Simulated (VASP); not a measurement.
# ZnS and CdS side by side

ZnS and CdS in one structure type (P6₃mc), both computed with PBE in VASP. They differ in one element alone, Zn and Cd, which stand in one column of the periodic table. Each panel has its zero at its own valence-band top.

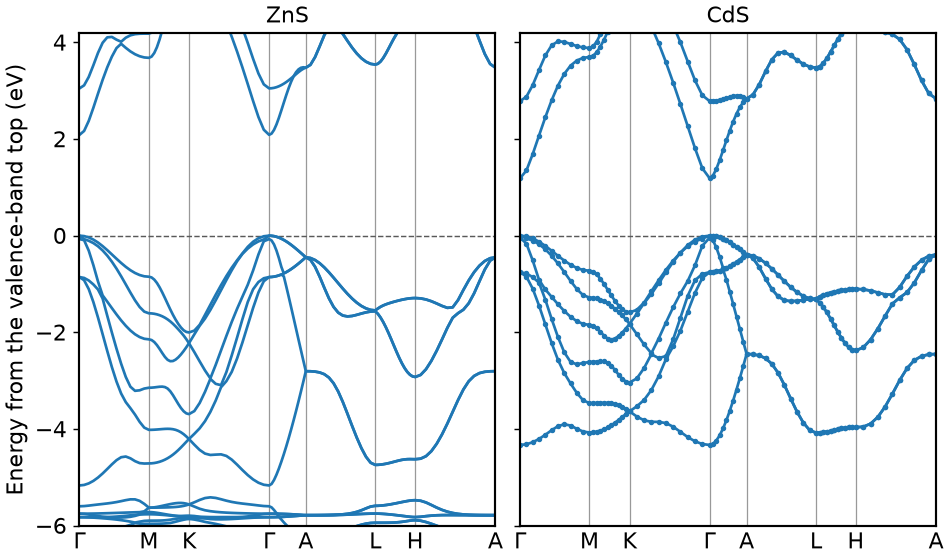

```
compound  a (Å)  gap on the path (eV)    kind  valence top  conduction bottom
     ZnS   3.84                  2.09  direct            Γ                  Γ
     CdS   4.15                  1.19  direct            Γ                  Γ
```

From ZnS to CdS the gap falls, from 2.09 to 1.19 eV. Both gaps are direct on this path. Spin–orbit coupling is left out, which matters most for the heaviest of them.

What the underlying runs cost (VASP, SCF and bands, PBE, 4 atoms), on shared hosts:

| formula | k-mesh | cutoff | hardware | wall time |
| --- | --- | --- | --- | --- |
| ZnS | 8×8×4 | 400 eV | 4 MPI ranks of Intel Xeon Platinum 8259CL at 2.50GHz (Skylake/Cascade Lake) | 42 s |
| CdS | 6×6×4 | 330 eV | 8 MPI ranks of Intel Xeon 6975P-C (Granite Rapids) | 13 s |
